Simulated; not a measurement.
# Bands of HfO₂ along high-symmetry lines

HfO₂ (space group P4₂/nmc, No. 137); a = 3.558 Å and c = 5.172 Å. The bands below were calculated with the PBEsol functional and spin–orbit coupling (a plane-wave cutoff of 420 eV and 8 × 8 × 6 k-points). Dots are the computed points. Zero is the top of the valence band.

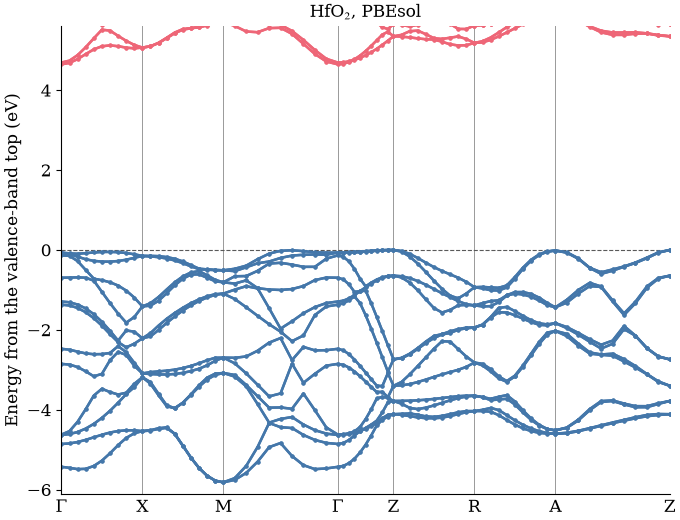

## Read from the plot

1. Where on the path does the valence band peak?
2. Where is the bottom of the conduction band?
3. Is the gap on this path direct, and how large is it?

## Answers

1. At Z. Another maximum, between Γ and M (about 40 % of the way from Γ), lies only 8 meV lower.
2. At Γ.
3. Indirect, 4.65 eV; the smallest vertical gap is 4.71 eV.

PBEsol as a rule gives too small a gap, so the measured one is probably larger. Pure HfO₂ takes this form only at high temperature.

Cost of the run (SCF, bands and DOS, PBEsol, spin-orbit, HfO2, 6 atoms, k-mesh 8×8×6, cutoff 420 eV, dense mesh 12×12×8): 95 s of wall time on 4 threads of Intel Xeon Platinum 8375C at 2.90GHz (Ice Lake), shared host.
